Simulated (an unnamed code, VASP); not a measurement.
**AlN: VASP beside the unnamed code**

Aim: how closely do two programs agree when they are given the same cell, functional and k mesh? The cell comes out of the VASP series on this material, whose earlier steps may have relaxed, scaled or displaced it; both programs get it as it stands.

Method: plane waves, with VASP 6.6.1 beside it; relaxation of cell and atoms at LDA, in the unnamed code.

## 1. Set-up

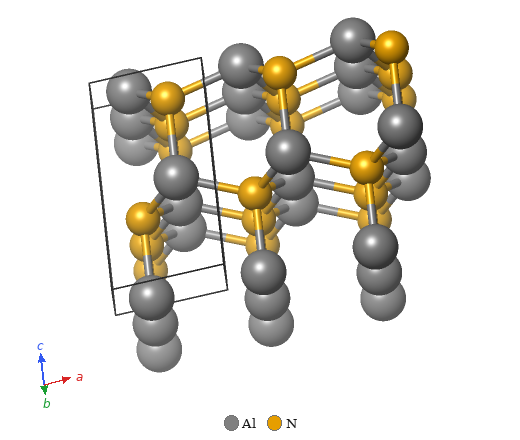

Start, viewed from a free direction; aluminium grey, nitrogen orange. 3×3×1 cells are drawn. Some periodic images of atoms are drawn too.

## 2. VASP: relaxation of cell and atoms, LDA

The relaxed volume is the usual yardstick between codes: its relative difference is about their pressure difference at one cell divided by the bulk modulus.

Lines of VASP's logs that name or quote its potential files are left out.

The input, INCAR:

```
SYSTEM = AlN
PREC = Accurate
ENCUT = 520
EDIFF = 1E-07
NELM = 100
ISMEAR = 0
SIGMA = 0.03
LREAL = .FALSE.
ALGO = Normal
GGA = CA
NBANDS = 14
LORBIT = 11
LWAVE = .FALSE.
LCHARG = .FALSE.
KPAR = 8
IBRION = 2
NSW = 50
ISIF = 3
EDIFFG = -0.002
```

The input, POSCAR:

```
AlN
1.0
    3.0917057947      0.0000000000      0.0000000000
   -1.5458528973      2.6774957593      0.0000000000
    0.0000000000      0.0000000000      4.9487592084
Al N
2 2
Direct
    0.6666666667      0.3333333333      0.5015356645
    0.3333333333      0.6666666667      0.0015356645
    0.6666666667      0.3333333333      0.8834643355
    0.3333333333      0.6666666667      0.3834643355
```

The input, KPOINTS:

```
Automatic mesh
0
Gamma
12 12 6
0 0 0
```

PAW data sets: Al and N (LDA family, release 64).

Launch:

```bash
mpirun -np 8 vasp_std
```

Numbers of over 12 decimals in the logs are rounded to 6 here.

The log of the run:

```text
[banner, memory and clock lines left out]
running    8 mpi-ranks, on    1 nodes
 distrk:  each k-point on    1 cores,    8 groups
 distr:  one band on    1 cores,    1 groups

 POSCAR found type information on POSCAR AlN
 POSCAR found :  2 types and       4 ions
|                                                                             |
|           W    W    AA    RRRRR   N    N  II  N    N   GGGG   !!!           |
|           W    W   A  A   R    R  NN   N  II  NN   N  G    G  !!!           |
|           W    W  A    A  R    R  N N  N  II  N N  N  G       !!!           |
|           W WW W  AAAAAA  RRRRR   N  N N  II  N  N N  G  GGG   !            |
|           WW  WW  A    A  R   R   N   NN  II  N   NN  G    G                |
|           W    W  A    A  R    R  N    N  II  N    N   GGGG   !!!           |
|                                                                             |
|     For optimal performance we recommend to set                             |
|       NCORE = 2 up to number-of-cores-per-socket                            |
|     NCORE specifies how many cores store one orbital (NPAR=cpu/NCORE).      |
|     This setting can greatly improve the performance of VASP for DFT.       |
|     The default, NCORE=1 might be grossly inefficient on modern             |
|     multi-core architectures or massively parallel machines. Do your        |
|     Unfortunately you need to use the default for GW and RPA                |
|     calculations (for HF NCORE is supported but not extensively tested      |
|     yet).                                                                   |
|                                                                             |

 LDA part: xc-table for (Slater(with rela. corr.)+CA(PZ))
 , standard interpolation
 POSCAR, INCAR and KPOINTS ok, starting setup
 FFT: planning ... GRIDC
 FFT: planning ... GRID_SOFT
 FFT: planning ... GRID
 WAVECAR not read
 entering main loop
       N       E                     dE             d eps       ncg     rms          rms(c)
DAV:   1     0.423655772925E+02    0.42366E+02   -0.74581E+03  2128   0.102E+03
DAV:   2    -0.342798520092E+02   -0.76645E+02   -0.69681E+02  2912   0.194E+02
DAV:   3    -0.379517307943E+02   -0.36719E+01   -0.36571E+01  2872   0.444E+01
DAV:   4    -0.379737982674E+02   -0.22067E-01   -0.22065E-01  2392   0.412E+00
DAV:   5    -0.379740208153E+02   -0.22255E-03   -0.22254E-03  2788   0.410E-01    0.124E+01
DAV:   6    -0.329435384985E+02    0.50305E+01   -0.14193E+01  2494   0.275E+01    0.444E+00
DAV:   7    -0.329012777431E+02    0.42261E-01   -0.72856E-01  2548   0.540E+00    0.282E+00
DAV:   8    -0.328463638905E+02    0.54914E-01   -0.87212E-02  2482   0.263E+00    0.400E-01
DAV:   9    -0.328412548497E+02    0.51090E-02   -0.12652E-02  2788   0.796E-01    0.218E-01
DAV:  10    -0.328414336991E+02   -0.17885E-03   -0.87027E-04  2404   0.203E-01    0.113E-01
DAV:  11    -0.328413778288E+02    0.55870E-04   -0.11272E-04  2770   0.855E-02    0.211E-02
DAV:  12    -0.328413773411E+02    0.48773E-06   -0.23143E-06  2602   0.116E-02    0.534E-03
DAV:  13    -0.328413771702E+02    0.17092E-06   -0.10292E-06  2848   0.768E-03    0.951E-04
DAV:  14    -0.328413771891E+02   -0.18912E-07   -0.16572E-08  1502   0.108E-03
   1 F= -.32841377E+02 E0= -.32841377E+02  d E =-.328414E+02
 curvature:   0.00 expect dE= 0.000E+00 dE for cont linesearch  0.000E+00
 trial: gam= 0.00000 g(F)=  0.163E-06 g(S)=  0.226E-07 ort = 0.000E+00 (trialstep = 0.100E+01)
 search vector abs. value=  0.185E-06
 reached required accuracy - stopping structural energy minimisation
```

Hardware: 8 MPI ranks of AMD EPYC 7R43 (Zen 3), shared host.

Parts of OUTCAR (step 2):

```text
ion  position               nearest neighbor table
   1  0.667  0.333  0.502-   4 1.88   4 1.88   4 1.88   3 1.89   2 3.05   2 3.05   2 3.05   2 3.05
                             2 3.05   2 3.05
   2  0.333  0.667  0.002-   3 1.88   3 1.88   3 1.88   4 1.89   1 3.05   1 3.05   1 3.05   1 3.05
                             1 3.05   1 3.05
   3  0.667  0.333  0.883-   2 1.88   2 1.88   2 1.88   1 1.89
   4  0.333  0.667  0.383-   1 1.88   1 1.88   1 1.88   2 1.89

  LATTYP: Found a hexagonal cell.
 ALAT       =     3.0917057947
 C/A-ratio  =     1.6006565750

 Subroutine GETGRP returns: Found 12 space group operations
 (whereof  6 operations were pure point group operations)

The static configuration has the point symmetry C_3v.
 The point group associated with its full space group is C_6v.

 Found     76 irreducible k-points:

   k-points           NKPTS =     76   k-points in BZ     NKDIM =     76   number of bands    NBANDS=     14

   dimension x,y,z NGX =    24 NGY =   24 NGZ =   40
   dimension x,y,z NGXF=    48 NGYF=   48 NGZF=   80

   ENCUT  =  520.0 eV  38.22 Ry    6.18 a.u.   5.75  5.75  9.20*2*pi/ulx,y,z

   NELECT =      16.0000    total number of electrons

 k-points in reciprocal lattice and weights: Automatic mesh
   0.00000000  0.00000000  0.00000000       0.001
   0.08333333  0.00000000  0.00000000       0.007
   0.16666667  0.00000000  0.00000000       0.007
   0.25000000  0.00000000  0.00000000       0.007
   0.33333333 -0.00000000  0.00000000       0.007
   0.41666667  0.00000000  0.00000000       0.007
   0.50000000  0.00000000  0.00000000       0.003
   0.08333333  0.08333333  0.00000000       0.007
   0.16666667  0.08333333  0.00000000       0.014
[...]
0.33333333  0.25000000  0.50000000       0.014
   0.33333333  0.33333333  0.50000000       0.002

 average (electrostatic) potential at core
       1 -69.6877       2 -69.6877       3 -59.6933       4 -59.6933

 E-fermi :   6.2010

 k-point     1 :       0.0000    0.0000    0.0000
  band No.  band energies     occupation
    ...
      4       5.1973      2.00000
      5       5.1973      2.00000
      6       5.8577      2.00000
      7       5.8577      2.00000
      8       6.0836      2.00000
      9      10.4812      0.00000
     10      12.7896      0.00000
     11      16.7147      0.00000
     12      17.1616      0.00000
     13      17.1616      0.00000
    ...

 k-point     2 :       0.0833    0.0000    0.0000
  band No.  band energies     occupation
    ...
      4       4.7763      2.00000
      5       5.0764      2.00000
      6       5.4517      2.00000
      7       5.8457      2.00000
      8       6.0446      2.00000
      9      10.8850      0.00000
     10      13.1553      0.00000
     11      16.3294      0.00000
     12      16.5548      0.00000
     13      17.4218      0.00000
    ...

 k-point     3 :       0.1667    0.0000    0.0000
  band No.  band energies     occupation
    ...
      4       3.7518      2.00000
      5       4.5753      2.00000
      6       4.7939      2.00000
      7       5.7793      2.00000
      8       5.9073      2.00000
      9      11.7097      0.00000
     10      13.8228      0.00000
     11      15.2173      0.00000
     12      15.8278      0.00000
     13      18.1202      0.00000
    ...

  Total       -0.0008543     -0.0008543     -0.0006460     -0.0000000     -0.0000000      0.0000000
  in kB       -0.0334103     -0.0334103     -0.0252644     -0.0000000     -0.0000000      0.0000000
  external PRESSURE =      -0.0306950 kB  Pullay stress =       0.0000000 kB

  energy-cutoff  :      520.00
  volume of cell :       40.97
      direct lattice vectors                 reciprocal lattice vectors
     3.091705795  0.000000000  0.000000000     0.323446041  0.186741659  0.000000000
    -1.545852897  2.677495759  0.000000000     0.000000000  0.373483318  0.000000000
     0.000000000  0.000000000  4.948759208     0.000000000  0.000000000  0.202070854

 POSITION                                       TOTAL-FORCE (eV/Angst)
 -----------------------------------------------------------------------------------
      1.54585      0.89250      2.48198        -0.000000     -0.000000     -0.000918
     -0.00000      1.78500      0.00760        -0.000000      0.000000     -0.000918
      1.54585      0.89250      4.37205        -0.000000      0.000000      0.000918
     -0.00000      1.78500      1.89767         0.000000     -0.000000      0.000918
 -----------------------------------------------------------------------------------
    total drift:                               -0.000000      0.000000     -0.000360

  FREE ENERGIE OF THE ION-ELECTRON SYSTEM (eV)
  ---------------------------------------------------
  free  energy   TOTEN  =       -32.8413771891 eV

  energy  without entropy=      -32.8413771891  energy(sigma->0) =      -32.84137719

 reached required accuracy - stopping structural energy minimisation

 total charge
# of ion       s       p       d       tot
------------------------------------------
    1        0.378   0.461   0.000   0.839
    2        0.378   0.461   0.000   0.839
    3        1.211   2.625   0.000   3.836
    4        1.211   2.625   0.000   3.836
--------------------------------------------------
tot          3.178   6.174   0.000   9.352

[... 3 further parts left out ...]
```

## 3. The unnamed code: relaxation of cell and atoms, LDA

The unnamed code runs on its default PAW (the set named soft_2) files.

The same cell, functional (in two slightly different forms), mesh and smearing now go to the unnamed code, which takes its cutoff from its data sets.

The input, input.yaml:

```yaml
crystal:
  lattice:
    - [3.0917057947, 0.0, 0.0]
    - [-1.5458528973, 2.6774957593, 0.0]
    - [0.0, 0.0, 4.9487592084]
  atoms:
    - { symbol: Al, position: [0.6666666667, 0.3333333333, 0.5015356645] }
    - { symbol: Al, position: [0.3333333333, 0.6666666667, 0.0015356645] }
    - { symbol: "N", position: [0.6666666667, 0.3333333333, 0.8834643355] }
    - { symbol: "N", position: [0.3333333333, 0.6666666667, 0.3834643355] }
hamiltonian:
  xc: lda
  pseudopotentials: { kind: paw }
kpoints:
  mp_grid: { grid: [12, 12, 6] }
scf:
  occupations: { method: gaussian, width: 0.03 }
relax:
  f_tol: 0.01
  max_steps: 60
  cell: { stress_tol: 0.05 }
output:
  forces: true
  stress: true
  write_density: true
  write_potential: true
  elf: true
  volumetric_format: npy
```

Launch:

```bash
dft run input.yaml --threads 4 --pin off --max-ram 9216MiB --backend cpu --events-out ev --progress --plain --runs-dir out
```

The log of the run:

```text
Engine: dft, aarch64-unknown-linux-gnu
Pseudopotentials: kind: paw
Pseudopotential: Al, paw, valence charge 3, recommended cutoff 420 eV (normal), Al.paw
Pseudopotential: N, paw, valence charge 5, recommended cutoff 420 eV (normal), N.paw
Functional definition: SPW92
  exchange = slater_x
  correlation = pw_c
Crystal: 4 atoms, lattice volume = 40.966 Å³
Basis set: ecut = 420 eV, 785 PW (Γ)
Bands: 12, of which v1, the nominal top of the filled ones, is band 8 counted from 1 (7 counted from 0)
Symmetry: 12 space group operations
Space group: P63mc (ITA 186), of the structure as read, at distance tolerance 3.4e-5 Å
k-points: 76 of 864 (time reversal used)
Non-local potential: Al, projectors of the file, l = 0: 2, l = 1: 2, l = 2: 1
Non-local potential: N, projectors of the file, l = 0: 2, l = 1: 2, l = 2: 1
PAW form: soft (Blöchl's): semilocal exchange-correlation on the pseudo side does not see the compensation charge
PAW frozen core: Al, regenerated for the run's functional, and the local potential with it (the file was generated under x = pbe(κ = 0.804, μ = 0.219515), c = pbe(β = 0.066725))
PAW frozen core: N, regenerated for the run's functional, and the local potential with it (the file was generated under x = pbe(κ = 0.804, μ = 0.219515), c = pbe(β = 0.066725))
PAW one-centre angular grid: Al, 110 points (default); XC on 64 Gauss nodes
PAW one-centre angular grid: N, 110 points (default); XC on 64 Gauss nodes
Initial density: superposition of atomic densities (neutral atoms: chi_scale 0, normalization atom), corrected by the library's trained network
Initial wavefunctions: pseudopotential atomic-orbital guess
Functional: x = slater, c = lda
SCF iter   1: F=—  HF=-1779.726865 eV  |F-HF|=—  |Δ(HF+E_count)|=         —  Δρ=9.41e-3  dr2=4.13e-2  ethr=1.77e-3  ⟨swp⟩=5.9  Hψ=6131  notcnv=0
preconditioner: auto → none  [insulator: Δε(μ)=4.313 eV  Ē_g=13.052 eV  σ=0.030 eV  W_gap=1.00  n_scr=2 (ndim 8)  ℏωp=23.2 eV  f_vac=0.000  D(μ)=0.00/eV (n_scr^D=0)  ε∞_Penn≈4.2]
SCF iter   2: F=—  HF=-1779.714584 eV  |F-HF|=—  |Δ(HF+E_count)|=   1.23e-2  Δρ=2.54e-3  dr2=1.43e-3  ethr=2.58e-4  ⟨swp⟩=3.0  Hψ=2179  notcnv=0
SCF iter   3: F=—  HF=-1779.714037 eV  |F-HF|=—  |Δ(HF+E_count)|=   5.48e-4  Δρ=8.61e-4  dr2=1.32e-4  ethr=8.92e-6  ⟨swp⟩=1.5  Hψ=1088  notcnv=0
SCF iter   4: F=—  HF=-1779.713978 eV  |F-HF|=—  |Δ(HF+E_count)|=   5.84e-5  Δρ=2.45e-5  dr2=1.08e-7  ethr=8.27e-7  ⟨swp⟩=2.0  Hψ=1436  notcnv=0
SCF iter   5: F=—  HF=-1779.713980 eV  |F-HF|=—  |Δ(HF+E_count)|=   1.51e-6  Δρ=4.88e-6  dr2=5.90e-9  ethr=6.77e-10  ⟨swp⟩=2.0  Hψ=1517  notcnv=0
SCF iter   6: F=-1779.713980 eV  HF=-1779.713980 eV  |F-HF|=2.05e-12  |Δ(HF+E_count)|=   1.70e-9  Δρ=4.66e-7  dr2=4.35e-11  ethr=3.69e-11  ⟨swp⟩=4.3  Hψ=4408  notcnv=0
SCF 1 converged in 6 iterations: F = -1779.713980 eV  dr2 = 4.35e-11
  greatest PAW one-centre occupation: 0.782 electrons in one spin orbital (limit 2), on the N atom at site 3 (counted from 0), in its partial waves of l = 0
relax step   1: F+E_penalty+E_count = -1779.71397987 eV  Δ(F+E_penalty+E_count) = +0.000e0 eV  max|allowed force component| = 3.181e-4 eV/Å  Δτ_max = 0.0000 Å  P = -0.633 GPa  Ω = 40.966 Å³  (6 SCF iters, dr2 threshold 1.00e-7 eV, accepted)
[...]
relax step   2: F+E_penalty+E_count = -1779.71441176 eV  Δ(F+E_penalty+E_count) = -4.319e-4 eV  max|allowed force component| = 6.758e-4 eV/Å  Δτ_max = 0.0000 Å  P = -0.313 GPa  Ω = 40.905 Å³  energy of the carried Pulay correction = +2.523e-4 eV  (6 SCF iters, dr2 threshold 4.00e-7 eV, accepted)
[...]
relax step   3: F+E_penalty+E_count = -1779.71471628 eV  Δ(F+E_penalty+E_count) = -3.045e-4 eV  max|allowed force component| = 5.213e-4 eV/Å  Δτ_max = 0.0001 Å  P = +0.001 GPa  Ω = 40.846 Å³  energy of the carried Pulay correction = +4.990e-4 eV  (6 SCF iters, dr2 threshold 2.53e-7 eV, accepted)
[...]
relax step   4: F+E_penalty+E_count = -1779.71417814 eV  Δ(F+E_penalty+E_count) = +5.381e-4 eV  max|allowed force component| = 5.211e-4 eV/Å  Δτ_max = 0.0000 Å  P = -0.020 GPa  Ω = 40.846 Å³  stress off target by 2.03e-2 GPa  SCF on the basis re-selected at this cell (its energy is not comparable with the rows above)  (8 SCF iters)
basis re-selected at this cell: Δ(F+E_penalty+E_count) = +5.381e-4 eV, ΔP = -0.021 GPa vs the last step (what re-selecting the basis moved, of the pressure what is left beyond the Pulay correction that the steps carried, after the strain that the cell walked since its last selection, with what the two solves' SCF thresholds leave and, on support functions, any second-order correction that the steps lacked; it is no m [...]
SCF converged after 8 iterations
Free energy (F): -1779.714178 eV
Harris-Foulkes:  -1779.714178 eV  (|F-HF|=6.82e-13)
Internal energy: -1779.714178 eV  (E = F + TS)
E sigma→0 (E₀):  -1779.714178 eV
Fermi energy:    9.308883 eV
--- Per-component energies (eV) ---
  E_band       = 29.462050
  E_kinetic    = 319.532626
  E_local      = -445.273695  (includes V_loc(G=0)·N_el)
  E_nonlocal   = 115.275228
  E_hartree    = 152.629164
  E_xc         = -201.676031
  E_vxc        = -215.781356  (∫ρ·V_xc dr)
  E_paw        = -1124.217891  (= ΣΔE_a)
  E_vpaw       = -49.549262  (= ΣTr[D̂ρ^β])
  E_aug_tail   = 0.000182  (compensation charges beyond the density's cutoff)
  E_ewald      = -596.255282
  E_core_change = 0.271521  (= ΣΔE_core)
  E_smearing   = -0.000000  (= −TS)
  E_closure    = -0.000000  (closes the sum)
  Σ components = -1779.714178   (vs F -1779.714178, Δ=0.00e0)
--- Forces (eV/Å), atoms counted from 1 ---
  atom   1  Al    -0.00000000     0.00000000    -0.00051701
  atom   2  Al     0.00000000     0.00000000    -0.00051701
  atom   3  N      0.00000000     0.00000000     0.00052520
  atom   4  N     -0.00000000    -0.00000000     0.00052520
  max |Σ_I F_I| component: 1.64e-5 eV/Å
--- Stress (GPa, compression-positive) ---
       -0.020323      -0.000000       0.000000
       -0.000000      -0.020323      -0.000000
        0.000000      -0.000000      -0.018895
  P = ⅓ Tr σ = -0.0198 GPa (-0.198 kbar)
--- Band table (eV; the first three rows and the last of 76) ---
  k-point 0: bands = [... 4 lower, 6.2146, 6.8731, 6.8731, 7.1009, 11.5169, 13.8368, 17.7567, 18.2115]
  k-point 1: bands = [... 4 lower, 6.2562, 6.5034, 6.8263, 6.8263, 11.9939, 13.9111, 17.5774, 18.1795]
  k-point 2: bands = [... 4 lower, 6.3712, 6.3712, 6.7006, 6.7006, 12.9232, 13.9963, 17.2834, 18.2314]
  k-point 75: bands = [... 4 lower, 3.1174, 3.1174, 6.2942, 6.2942, 14.4616, 14.4616, 14.9345, 14.9345]
--- Relaxed structure (3 steps of the walk, 3 accepted, 1 SCFs on fresh bases) ---
  F+E_penalty+E_count = -1779.71417814 eV   max|allowed force component| = 5.211e-4 eV/Å   (the final SCF, on the basis selected at the relaxed cell)
  cell:  # Å, volume = 40.8458 Å³
    - [3.088828, -2.8840716657271876e-11, 0]
    - [-1.544414, 2.675004, 0]
    - [0.0, 0, 4.943437]
  atoms:
    - { symbol: Al, position: [0.666667, 0.333333, 0.501514] }
    - { symbol: Al, position: [0.333333, 0.666667, 0.00151382] }
    - { symbol: N, position: [0.666667, 0.333333, 0.883486] }
    - { symbol: N, position: [0.333333, 0.666667, 0.383486] }
```

Wall time 3.7 s (4 threads of Arm Neoverse V2, shared host); peak memory 0.36 GiB.

## 4. Side by side

Known differences besides the PAW data sets themselves: the two LDA forms differ slightly; both relaxations stop at a tolerance, which leaves soft axes loose, and VASP keeps its plane-wave basis; the cutoff is 420 eV in the unnamed code and 520 eV in VASP; the unnamed code makes its cores anew for this functional, VASP keeps those of its LDA data sets; the unnamed code adds a Pulay correction to the stress that steers its cell, VASP none. Total energies have different zeros and are not compared.

The two programs side by side:

| quantity | unnamed code | VASP | difference |
| --- | --- | --- | --- |
| volume (Å³) | 40.85 | 40.97 | -0.29 % |
| edge a after relaxation, in the typed setting (Å) | 3.089 | 3.092 | -0.09 % |
| edge c after relaxation, in the typed setting (Å) | 4.943 | 4.949 | -0.11 % |

The walks stopped with -0.02 GPa left in the unnamed code and 0.00 GPa in VASP; each walk ends within a tolerance, so the volume difference is uncertain by about these residues over the bulk modulus, most in soft cells.

## 5. What came out

```
difference in volume (relaxation of cell and atoms, LDA) : -0.29 %
```

What this shows: The difference in volume is -0.29 % (relaxation of cell and atoms, LDA), within the 1.2 % picked in this series as the mark of a large difference, as far as the stopping tolerances let one tell. Differences of this kind measure data sets and numerical settings, not the functional's error against experiment.

[Lines on the potential files, build, host, timing and source positions are cut from VASP's logs without a mark.]

[Logs are printed without paths, hosts, clocks, repeated set-up lines and the standing remarks that a program may print on its own settings, such as how far it seeks lower states.]

[Hosts, paths, dates, database ids (printed as entryN), source tags and the programs' standing remarks are cut or masked in the printed files.]
